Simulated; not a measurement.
# Magnetic order in a calculation of EuSn₃

EuSn₃ in the cubic space group Pm3̄m. Collinear spins, PBE+U. Arrows show the moments; their direction in space is only a way to draw them. Other atoms are drawn small. Thin lines mark a cell that repeats in the calculation.

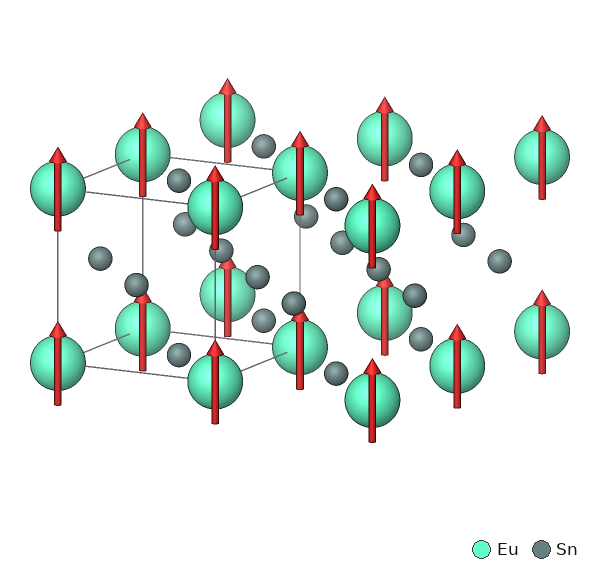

The Eu atoms carry 6.92 μB each, as the program attributes them to the atoms. The cell that ran holds one such atom, so the moments of all Eu atoms are parallel by construction. Whether this order is the lowest in energy takes runs of other orders to tell.

Cost of the run (SCF, PBE+U, spin-polarised, EuSn3, 4 atoms, k-mesh 8×8×8, cutoff 420 eV): 39 s of wall time on 2 threads of Arm Neoverse N1, shared host.
